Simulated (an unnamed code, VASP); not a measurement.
## LiTi8B16: VASP beside the unnamed code

Aim: how closely do two programs agree when they are given the same cell, functional and k mesh? The structure shown is the end of the VASP relaxation below.

Calculated with the unnamed code; plane waves, with VASP 6.6.1 beside it; single point at PBEsol.

**1. The starting structure**

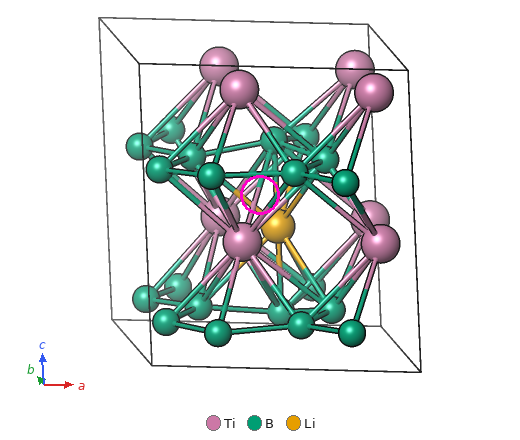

Start, viewed slightly off an axis; titanium pink, boron teal, lithium orange. A ring marks the centre wherever it is empty. Some periodic images of atoms are drawn too.

The cell holds 25 atoms: 8 Ti, 16 B and 1 Li. Cell: a = 6.045 Å, b = 6.045 Å, c = 6.375 Å, α = 90.0°, β = 90.0°, γ = 120.0°. It derives from TiB2. Nearest the centre at fractional (0.083, 0.167, 0.125): Li25 at 1.19 Å, B17 at 1.33 Å, Ti1 at 1.34 Å, B13 at 1.68 Å, B9 at 1.69 Å, B23 at 2.44 Å, B19 at 2.45 Å, Ti2 at 2.54 Å.

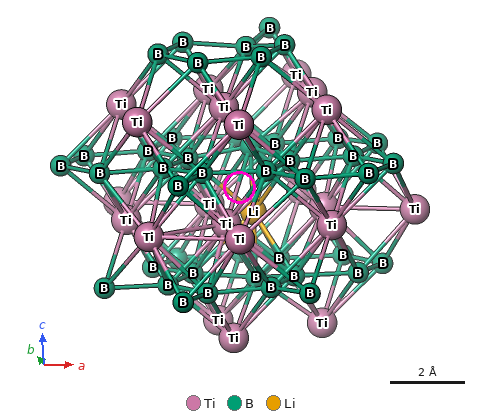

The atoms within 5 Å of the centre. A ring marks the centre wherever it is empty.

**2. VASP: relaxation, PBEsol**

This run makes the geometry at which the two programs are then compared.

Lines of VASP's logs that name or quote its potential files are left out.

INCAR

```
SYSTEM = LiTi8B16
PREC = Normal
ENCUT = 320
EDIFF = 1E-05
NELM = 120
ISMEAR = 1
SIGMA = 0.15
LREAL = Auto
ALGO = Fast
GGA = PS
NBANDS = 60
LASPH = .TRUE.
LORBIT = 11
LWAVE = .FALSE.
LCHARG = .FALSE.
KPAR = 5
IBRION = 2
NSW = 60
ISIF = 2
EDIFFG = -0.05
POTIM = 0.4
MAXMIX = 40
ISYM = 0
```

POSCAR

```
LiTi8B16
1.0
    6.0445575198      0.0000000000      0.0000000000
   -3.0222787598      5.2347403666      0.0000000000
    0.0000000000      0.0000000000      6.3750094388
Ti B Li
8 16 1
Direct
    0.0023047930     -0.0013189411     -0.0046488348
   -0.0012156713     -0.0017033439      0.5024323849
   -0.0024747499      0.4937691304     -0.0037495257
    0.0042228122      0.5025971298      0.4979913963
    0.5008477154      0.0017023712      0.0014695016
    0.5033892448      0.0009799364      0.4997024998
    0.5011603341      0.5040336014     -0.0070614932
    0.4996042632      0.5001260811      0.4955283236
    0.3331903828      0.1641783636      0.2527057052
    0.3341960722      0.1692232528      0.7538238174
    0.3329274534      0.6633208611      0.2452492035
    0.3389222604      0.6662414604      0.7478397994
    0.8334449899      0.1659353550      0.2526733835
    0.8334718597      0.1667191987      0.7477581846
    0.8329120117      0.6627166456      0.2520890618
    0.8354630495      0.6608414072      0.7422628217
    0.1735750573      0.3430679053      0.2468598483
    0.1636535283      0.3355835651      0.7473624460
    0.1643273351      0.8320033057      0.2516690237
    0.1658564613      0.8343950205      0.7494461710
    0.6632608826      0.3321113960      0.2470183584
    0.6645412854      0.3290394577      0.7465713169
    0.6713858074      0.8331301361      0.2498308959
    0.6675552495      0.8317253949      0.7492830274
    0.1686128855      0.3344123394     -0.0036370040
```

KPOINTS

```
Automatic mesh
0
Gamma
4 4 3
0 0 0
```

Potentials, in the order of the species: Ti, B and Li (PBE family, release 64).

The run is started by

```sh
mpirun -np 5 vasp_std
```

Numbers of over 12 decimals in the logs are rounded to 6 here.

The program printed:

```text
[banner, memory and clock lines left out]
running    5 mpi-ranks, on    1 nodes
 distrk:  each k-point on    1 cores,    5 groups
 distr:  one band on    1 cores,    1 groups

 POSCAR found type information on POSCAR TiB Li
 POSCAR found :  3 types and      25 ions
|                                                                             |
|           W    W    AA    RRRRR   N    N  II  N    N   GGGG   !!!           |
|           W    W   A  A   R    R  NN   N  II  NN   N  G    G  !!!           |
|           W    W  A    A  R    R  N N  N  II  N N  N  G       !!!           |
|           W WW W  AAAAAA  RRRRR   N  N N  II  N  N N  G  GGG   !            |
|           WW  WW  A    A  R   R   N   NN  II  N   NN  G    G                |
|           W    W  A    A  R    R  N    N  II  N    N   GGGG   !!!           |
|                                                                             |
|     For optimal performance we recommend to set                             |
|       NCORE = 2 up to number-of-cores-per-socket                            |
|     NCORE specifies how many cores store one orbital (NPAR=cpu/NCORE).      |
|     This setting can greatly improve the performance of VASP for DFT.       |
|     The default, NCORE=1 might be grossly inefficient on modern             |
|     multi-core architectures or massively parallel machines. Do your        |
|     Unfortunately you need to use the default for GW and RPA                |
|     calculations (for HF NCORE is supported but not extensively tested      |
|     yet).                                                                   |
|                                                                             |

|                                                                             |
|               ----> ADVICE to this user running VASP <----                  |
|                                                                             |
|     You enforced a specific xc type in the INCAR file but a different       |
|     [... a line on the potential file left out ...]
|     I HOPE YOU KNOW WHAT YOU ARE DOING!                                     |
|                                                                             |

 LDA part: xc-table for (Slater+PW92), standard interpolation
 POSCAR, INCAR and KPOINTS ok, starting setup
 FFT: planning ... GRIDC
 FFT: planning ... GRID_SOFT
 FFT: planning ... GRID
 WAVECAR not read
 entering main loop
       N       E                     dE             d eps       ncg     rms          rms(c)
DAV:   1     0.452957832444E+03    0.45296E+03   -0.20931E+04  3192   0.849E+02
DAV:   2    -0.138013672672E+03   -0.59097E+03   -0.55485E+03  3184   0.266E+02
DAV:   3    -0.232946989108E+03   -0.94933E+02   -0.92304E+02  4372   0.111E+02
DAV:   4    -0.236810374916E+03   -0.38634E+01   -0.38223E+01  4088   0.236E+01
DAV:   5    -0.236899194436E+03   -0.88820E-01   -0.88675E-01  4128   0.335E+00    0.681E+01
RMM:   6    -0.195060497269E+03    0.41839E+02   -0.15460E+02  3131   0.480E+01    0.108E+01
RMM:   7    -0.198681882321E+03   -0.36214E+01   -0.50407E+01  3195   0.192E+01    0.162E+01
RMM:   8    -0.199166390479E+03   -0.48451E+00   -0.56813E+00  3191   0.857E+00    0.120E+01
RMM:   9    -0.201586330888E+03   -0.24199E+01   -0.63935E+00  3145   0.700E+00    0.114E+01
RMM:  10    -0.198913903548E+03    0.26724E+01   -0.43490E+00  3122   0.106E+01    0.150E+01
RMM:  11    -0.198921753894E+03   -0.78503E-02   -0.17181E+01  3724   0.140E+01    0.222E+01
RMM:  12    -0.207399840393E+03   -0.84781E+01   -0.28510E+01  4051   0.192E+01    0.337E+01
RMM:  13    -0.208074346098E+03   -0.67451E+00   -0.71794E-01  3181   0.351E+00    0.338E+01
RMM:  14    -0.203650895737E+03    0.44235E+01   -0.22565E+00  3252   0.656E+00    0.268E+01
[...]
RMM:  25    -0.197948806504E+03    0.31276E-02   -0.31509E-02  3169   0.445E-01    0.828E-01
RMM:  26    -0.197948353811E+03    0.45269E-03   -0.73179E-03  3175   0.222E-01    0.715E-01
RMM:  27    -0.197948102835E+03    0.25098E-03   -0.15309E-03  3155   0.156E-01    0.389E-01
RMM:  28    -0.197947765884E+03    0.33695E-03   -0.16972E-03  3158   0.140E-01    0.848E-02
RMM:  29    -0.197947800038E+03   -0.34154E-04   -0.54669E-04  3071   0.590E-02    0.907E-02
RMM:  30    -0.197947783459E+03    0.16578E-04   -0.33822E-04  3141   0.716E-02    0.190E-02
RMM:  31    -0.197947802990E+03   -0.19531E-04   -0.18542E-04  2871   0.293E-02    0.158E-02
RMM:  32    -0.197947795019E+03    0.79716E-05   -0.51737E-05  2625   0.313E-02
   1 F= -.19794780E+03 E0= -.19794220E+03  d E =-.197948E+03
[... from here on, the cycles between the ionic steps are left out ...]
   2 F= -.20078633E+03 E0= -.20078370E+03  d E =-.283854E+01
   3 F= -.20081595E+03 E0= -.20081356E+03  d E =-.286815E+01
   4 F= -.20090404E+03 E0= -.20090092E+03  d E =-.880876E-01
   5 F= -.20090786E+03 E0= -.20090457E+03  d E =-.919082E-01
   6 F= -.20091575E+03 E0= -.20091240E+03  d E =-.788980E-02
   7 F= -.20091625E+03 E0= -.20091290E+03  d E =-.838766E-02
 curvature:  -0.76 expect dE=-0.152E-02 dE for cont linesearch -0.251E-05
 trial: gam= 0.14038 g(F)=  0.200E-02 g(S)=  0.000E+00 ort = 0.213E-03 (trialstep = 0.109E+01)
 search vector abs. value=  0.233E-02
 bond charge predicted
       N       E                     dE             d eps       ncg     rms          rms(c)
DAV:   1    -0.200917549707E+03   -0.13059E-02   -0.81158E-02  3224   0.109E+00    0.615E-02
RMM:   2    -0.200917552421E+03   -0.27140E-05   -0.13867E-03  3122   0.196E-01    0.108E-01
RMM:   3    -0.200917572236E+03   -0.19815E-04   -0.50265E-04  3206   0.776E-02    0.785E-02
RMM:   4    -0.200917545308E+03    0.26928E-04   -0.84469E-05  3160   0.387E-02    0.446E-02
RMM:   5    -0.200917541588E+03    0.37203E-05   -0.40555E-05  2720   0.192E-02
   8 F= -.20091754E+03 E0= -.20091422E+03  d E =-.129580E-02
 trial-energy change:   -0.001296  1 .order   -0.001270   -0.002212   -0.000327
 step:   1.2814(harm=  1.2814)  dis= 0.00542  next Energy=  -200.917544 (dE=-0.130E-02)
 reached required accuracy - stopping structural energy minimisation
```

Parts of OUTCAR (step 2):

```text
ion  position               nearest neighbor table
   1  0.002  0.999  0.995-  25 1.76  10 2.32  20 2.32  24 2.35  14 2.37  18 2.37  19 2.37  23 2.37
                             9 2.39  16 2.39  15 2.40  13 2.41  17 2.41   5 3.00   3 3.01   7 3.01
   2  0.999  0.998  0.502-  16 2.34  20 2.34  24 2.34  14 2.34  23 2.35  18 2.36  19 2.36  13 2.36
                             9 2.37  15 2.37  10 2.38  17 2.43   6 3.00   4 3.01   8 3.01   8 3.03
   3  0.998  0.494  0.996-  25 1.73  18 2.32  14 2.33  17 2.34  22 2.36  16 2.36  11 2.37  13 2.37
                            21 2.37  20 2.38  12 2.39  15 2.39  19 2.41   5 2.99   1 3.01   7 3.01
   4  0.004  0.503  0.498-  16 2.31  19 2.33  18 2.33  15 2.34  17 2.35  13 2.36  11 2.36  20 2.36
                            12 2.37  14 2.37  22 2.38  21 2.40   8 3.00   2 3.01   6 3.01   6 3.03
   5  0.501  0.002  0.001-  21 2.33   9 2.36  10 2.36  11 2.36  22 2.36  13 2.37  19 2.38  14 2.38
                            20 2.38  23 2.38  24 2.39  12 2.39   3 2.99   1 3.00   7 3.01   7 3.04
   6  0.503  0.001  0.500-  22 2.33  13 2.34  14 2.34   9 2.35  12 2.36  24 2.36  21 2.37  23 2.37
                            19 2.38  20 2.38  10 2.40  11 2.40   2 3.00   4 3.01   8 3.02   8 3.03
   7  0.501  0.504  0.993-  25 1.74  12 2.31  24 2.31  10 2.32  11 2.35  17 2.36  18 2.36  22 2.37
                            16 2.37  23 2.38  21 2.38  15 2.40   9 2.43   5 3.01   1 3.01   3 3.01
   8  0.500  0.500  0.496-  17 2.33  15 2.34   9 2.34  23 2.34  12 2.35  21 2.35  11 2.35  16 2.36
                            24 2.37  22 2.38  18 2.38  10 2.39   4 3.00   2 3.01   6 3.02   6 3.03
   9  0.333  0.164  0.253-  21 1.73  19 1.74  17 1.77   8 2.34   6 2.35   5 2.36   2 2.37   1 2.39
                            25 2.40   7 2.43
  10  0.334  0.169  0.754-  22 1.73  20 1.75  18 1.76  25 2.32   1 2.32   7 2.32   5 2.36   2 2.38
                             8 2.39   6 2.40
  11  0.333  0.663  0.245-  17 1.68  19 1.77  23 1.77  25 2.34   7 2.35   8 2.35   5 2.36   4 2.36
                             3 2.37   6 2.40
  12  0.339  0.666  0.748-  24 1.72  18 1.73  20 1.79   7 2.31   8 2.35  25 2.35   6 2.36   4 2.37
                             5 2.39   3 2.39
  13  0.833  0.166  0.253-  23 1.74  21 1.76  17 1.78   6 2.34   4 2.36   2 2.36   5 2.37   3 2.37
                            25 2.40   1 2.41
  14  0.833  0.167  0.748-  18 1.73  22 1.73  24 1.75   3 2.33   6 2.34   2 2.34  25 2.36   1 2.37
                             4 2.37   5 2.38
  15  0.833  0.663  0.252-  21 1.73  19 1.74  23 1.74   8 2.34   4 2.34   2 2.37   3 2.39   7 2.40
                             1 2.40
  16  0.835  0.661  0.742-  20 1.73  22 1.74  24 1.77   4 2.31   2 2.34   8 2.36   3 2.36   7 2.37
                             1 2.39
  17  0.174  0.343  0.247-  25 1.60  11 1.68   9 1.77  13 1.78   8 2.33   3 2.34   4 2.35   7 2.36
                             1 2.41   2 2.43
  18  0.164  0.336  0.747-  25 1.59  14 1.73  12 1.73  10 1.76   3 2.32   4 2.33   2 2.36   7 2.36
                             1 2.37   8 2.38
  19  0.164  0.832  0.252-  15 1.74   9 1.74  11 1.77   4 2.33   2 2.36   1 2.37   5 2.38   6 2.38
                             3 2.41
  20  0.166  0.834  0.749-  16 1.73  10 1.75  12 1.79   1 2.32   2 2.34   4 2.36   3 2.38   5 2.38
                             6 2.38
  21  0.663  0.332  0.247-   9 1.73  15 1.73  13 1.76   5 2.33   8 2.35   6 2.37   3 2.37   7 2.38
                             4 2.40
  22  0.665  0.329  0.747-  10 1.73  14 1.73  16 1.74   6 2.33   3 2.36   5 2.36   7 2.37   8 2.38
                             4 2.38
  23  0.671  0.833  0.250-  15 1.74  13 1.74  11 1.77   8 2.34   2 2.35   6 2.37   1 2.37   7 2.38
                             5 2.38
  24  0.668  0.832  0.749-  12 1.72  14 1.75  16 1.77   7 2.31   2 2.34   1 2.35   6 2.36   8 2.37
                             5 2.39
  25  0.169  0.334  0.996-  18 1.59  17 1.60   3 1.73   7 1.74   1 1.76  10 2.32  11 2.34  12 2.35
                            14 2.36   9 2.40  13 2.40

 Found     26 irreducible k-points:

   k-points           NKPTS =     26   k-points in BZ     NKDIM =     26   number of bands    NBANDS=     60

   dimension x,y,z NGX =    28 NGY =   28 NGZ =   28
   dimension x,y,z NGXF=    56 NGYF=   56 NGZF=   56

   ENCUT  =  320.0 eV  23.52 Ry    4.85 a.u.   8.82  8.82  9.30*2*pi/ulx,y,z

   NELECT =      81.0000    total number of electrons

 k-points in reciprocal lattice and weights: Automatic mesh
   0.00000000  0.00000000  0.00000000       0.021
   0.25000000 -0.00000000  0.00000000       0.042
   0.00000000  0.25000000  0.00000000       0.042
  -0.25000000  0.25000000  0.00000000       0.042
   0.50000000 -0.00000000  0.00000000       0.021
   0.00000000  0.50000000  0.00000000       0.021
   0.50000000  0.50000000  0.00000000       0.021
   0.25000000  0.25000000  0.00000000       0.042
  -0.25000000  0.50000000  0.00000000       0.042
[...]
0.25000000  0.50000000  0.33333333       0.042
   0.50000000 -0.25000000  0.33333333       0.042

 average (electrostatic) potential at core
       1 -22.6485       2 -22.6209       3 -22.6512       4 -22.6186       5 -22.8056
       6 -22.7448       7 -22.6479       8 -22.6217       9 -25.7083      10 -25.7087
      11 -25.7084      12 -25.7093      13 -25.7090      14 -25.7095      15 -25.5460
      16 -25.5443      17 -25.6818      18 -25.6825      19 -25.5512      20 -25.5519
      21 -25.5514      22 -25.5519      23 -25.5515      24 -25.5517      25 -25.0581

 E-fermi :   6.9733

 k-point     1 :       0.0000    0.0000    0.0000
  band No.  band energies     occupation
    ...
     39       6.1027      2.00000
     40       6.4990      2.00007
     41       6.5008      2.00008
     42       6.9752      0.97878
     43       6.9810      0.91408
     44       8.0947     -0.00000
     45       8.0972     -0.00000
     46       8.2411     -0.00000
     47       8.4760     -0.00000
     48       8.6232     -0.00000
    ...

 k-point     2 :       0.2500   -0.0000    0.0000
  band No.  band energies     occupation
    ...
     37       4.8419      2.00000
     38       5.6213      2.00000
     39       5.6616      2.00000
     40       6.4758      2.00003
     41       6.9269      1.49680
     42       7.1067     -0.01885
     43       7.2410     -0.03008
     44       8.0252     -0.00000
     45       8.0466     -0.00000
     46       8.4093     -0.00000
    ...

 k-point     3 :       0.0000    0.2500    0.0000
  band No.  band energies     occupation
    ...
     37       4.8424      2.00000
     38       5.6211      2.00000
     39       5.6623      2.00000
     40       6.4746      2.00003
     41       6.9272      1.49431
     42       7.1070     -0.01965
     43       7.2423     -0.02942
     44       8.0248     -0.00000
     45       8.0470     -0.00000
     46       8.4100     -0.00000
    ...

  Total       12.5034516     12.6281276     14.4178730      0.1751104     -0.0174341      0.0142514
  in kB       99.3116065    100.3018745    114.5173484      1.3908560     -0.1384745      0.1131950
  external PRESSURE =     104.7102765 kB  Pullay stress =       0.0000000 kB

  energy-cutoff  :      320.00
  volume of cell :      201.72
      direct lattice vectors                 reciprocal lattice vectors
     6.044557520  0.000000000  0.000000000     0.165438082  0.095515721  0.000000000
    -3.022278760  5.234740367  0.000000000     0.000000000  0.191031442  0.000000000
     0.000000000  0.000000000  6.375009439     0.000000000  0.000000000  0.156862513

 POSITION                                       TOTAL-FORCE (eV/Angst)
 -----------------------------------------------------------------------------------
      3.02545      5.03294      6.36637         0.001212      0.011718     -0.006120
      3.02739      5.21640      3.17713        -0.000714      0.000017      0.006886
      4.37002      2.71223      6.36544         0.010676     -0.001989      0.005075
      4.52356      2.62419      3.17693         0.007834     -0.001306      0.004167
      0.00499      5.23322      6.36472        -0.003642      0.000785      0.002154
      0.00394      5.23323      3.17787         0.005577      0.002378     -0.004016
      1.69003      2.71768      6.36577        -0.017922     -0.005832      0.001242
      1.53076      2.62451      3.17717         0.000259     -0.003804      0.004866
      1.50045      0.87943      1.57683         0.002216      0.003110     -0.007794
      1.49891      0.88071      4.78038         0.016644     -0.008578     -0.015182
      0.00560      3.47081      1.57535        -0.003174     -0.000990      0.008417
      0.00540      3.47131      4.77842        -0.003252     -0.002211      0.002151
      4.55364      0.87946      1.57645        -0.001754     -0.003349     -0.001514
      4.55348      0.87967      4.77904        -0.000735     -0.001356     -0.004537
      3.02824      3.48745      1.65016        -0.003957      0.003478      0.005472
      3.02829      3.48775      4.70589        -0.001183      0.003220     -0.009194
      0.00420      1.74404      1.80170         0.001394     -0.006010     -0.036052
      0.00309      1.74472      4.54961         0.008499     -0.008374      0.023376
     -1.49966      4.36365      1.59895        -0.005318      0.005528      0.008464
     -1.50036      4.36448      4.75691        -0.002007     -0.002613     -0.014514
      3.02714      1.73558      1.59940         0.002292      0.008208      0.005327
      3.02675      1.73625      4.75574         0.002702      0.005145     -0.002689
      1.51025      4.36420      1.60064         0.003536     -0.000825      0.001459
      1.51101      4.36427      4.75501        -0.007925     -0.002644     -0.003359
      0.01668      1.73860      6.36124        -0.011259      0.006294      0.025917
 -----------------------------------------------------------------------------------
    total drift:                                0.010415     -0.004872     -0.018399

  FREE ENERGIE OF THE ION-ELECTRON SYSTEM (eV)
  ---------------------------------------------------
  free  energy   TOTEN  =      -200.9175415877 eV

  energy  without entropy=     -200.9075899644  energy(sigma->0) =     -200.91422438

 reached required accuracy - stopping structural energy minimisation

 total charge
# of ion       s       p       d       tot
------------------------------------------
    1        0.502   0.836   3.041   4.379
    2        0.494   0.885   2.992   4.370
    3        0.501   0.836   3.036   4.373
    4        0.494   0.885   2.993   4.372
    5        0.461   0.815   2.880   4.155
    6        0.471   0.833   2.887   4.190
    7        0.502   0.836   3.042   4.380
    8        0.494   0.885   2.992   4.371
    9        0.684   1.325   0.000   2.009
   10        0.683   1.325   0.000   2.009
   11        0.684   1.326   0.000   2.010
   12        0.684   1.325   0.000   2.009
   13        0.684   1.325   0.000   2.009
   14        0.684   1.325   0.000   2.009
   15        0.703   1.370   0.000   2.073
   16        0.703   1.370   0.000   2.073
   17        0.710   1.377   0.000   2.088
   18        0.711   1.377   0.000   2.088
   19        0.693   1.349   0.000   2.042
   20        0.693   1.348   0.000   2.041
   21        0.693   1.349   0.000   2.042
   22        0.693   1.348   0.000   2.042
   23        0.693   1.349   0.000   2.042
   24        0.693   1.349   0.000   2.042
   25        0.322   0.661   0.000   0.983
--------------------------------------------------
tot         15.330  29.009  23.862  68.201

[... 3 further parts left out ...]
```

(Continued in part 2 of 2.)

[Lines on the potential files, build, host, timing and source positions are cut from VASP's logs without a mark.]

[Logs are printed without paths, hosts, clocks, repeated set-up lines and the standing remarks that a program may print on its own settings, such as how far it seeks lower states.]

[Hosts, paths, dates, database ids (printed as entryN), source tags and the programs' standing remarks are cut or masked in the printed files.]
